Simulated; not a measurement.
# LiH: the cost of one run

Program: an electronic-structure code. Level of theory: DFT r²SCAN, frozen-core PAW, scalar-relativistic unless said. These are calculated values, not measurements.

## 1. The structure to begin with

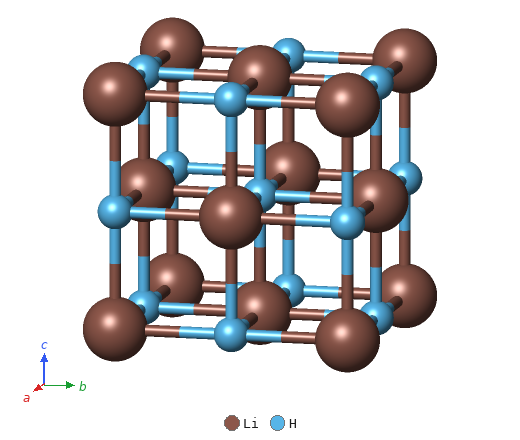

The starting structure, seen slightly off an axis (lithium brown, hydrogen blue). Atoms on the faces are drawn again on the opposite ones. The cell drawn here is the conventional one.

Coordinates:

```
CELL_PARAMETERS angstrom
0.00000 2.03675 2.03675
2.03675 0.00000 2.03675
2.03675 2.03675 0.00000
ATOMIC_POSITIONS crystal
Li 0.00000 0.00000 0.00000
H 0.50000 0.50000 0.50000
```

Cartesian axes are those of the input's lattice vectors. The structure goes back to a database entry.

## 2. Cell and atoms relaxed, PAW

File input.yaml:

```yaml
crystal:
  lattice:
    - [0.0, 2.03675, 2.03675]
    - [2.03675, 0.0, 2.03675]
    - [2.03675, 2.03675, 0.0]
  atoms:
    - { symbol: Li, position: [0.0, 0.0, 0.0] }
    - { symbol: H, position: [0.5, 0.5, 0.5] }
kpoints:
  mp_grid: { grid: [16, 16, 16] }
scf:
  occupations: { method: fermi_dirac, width: 0.1 }
hamiltonian:
  xc: r2scan
  pseudopotentials: { kind: paw }
relax:
  f_tol: 0.002
  max_steps: 80
  cell: {}
output:
  forces: true
  stress: true
  write_density: true
  write_potential: true
  elf: true
  volumetric_format: npy
```

On the command line:

```console
dft run input.yaml --threads 1 --pin off --max-ram 3072MiB --backend cpu --events-out ev --progress --plain --runs-dir out
```

What time and memory should one allow on 1 thread of Intel Xeon Platinum 8259CL at 2.50GHz (Skylake/Cascade Lake), shared host?

About 8.2 s, with a peak of 0.38 GiB.
